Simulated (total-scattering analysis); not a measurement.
# G(r) of liquid CsI

Liquid CsI at 1400 K, in a periodic box of 600 atoms; classical molecular dynamics, Lennard-Jones and Coulomb ion parameters for SPC/E (Joung and Cheatham, J. Phys. Chem. B 112, 9020 (2008)), full charges. The density is 2.40 g/cm³. All curves are averages over 8.4 ps. How it was made: 600 atoms placed at random at 3.48 g/cm³, melted at 1800 K for 8 ps, cooled at 100 K/ps. Whether it lies above its melting point isn't tested.

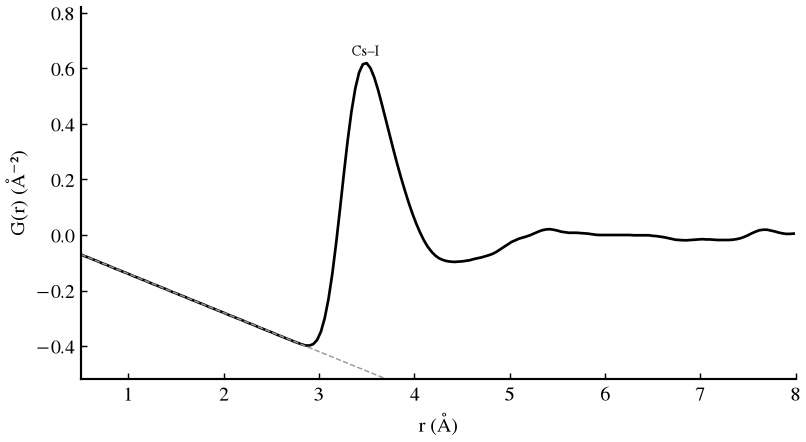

Here the peak at 3.49 Å comes mainly from Cs–I pairs. Each Cs has 4.7 I neighbours up to 5.68 Å, the first minimum of that pair's own function. The dashed line is −4πρ₀r, with 0.0111 atoms per Å³; G(r) runs along it at small r, where there are no pairs. The curve includes the broadening of a measurement up to Q = 22 Å⁻¹ with a Lorch window. It is the one for X-rays.

Unless a measurement is named, the values are calculated.

Cost of the run (LAMMPS, dynamics of 14141 steps in all, CsI, 600 atoms): 29 s of wall time on 1 thread of Intel Xeon Platinum 8488C (Sapphire Rapids), shared host.
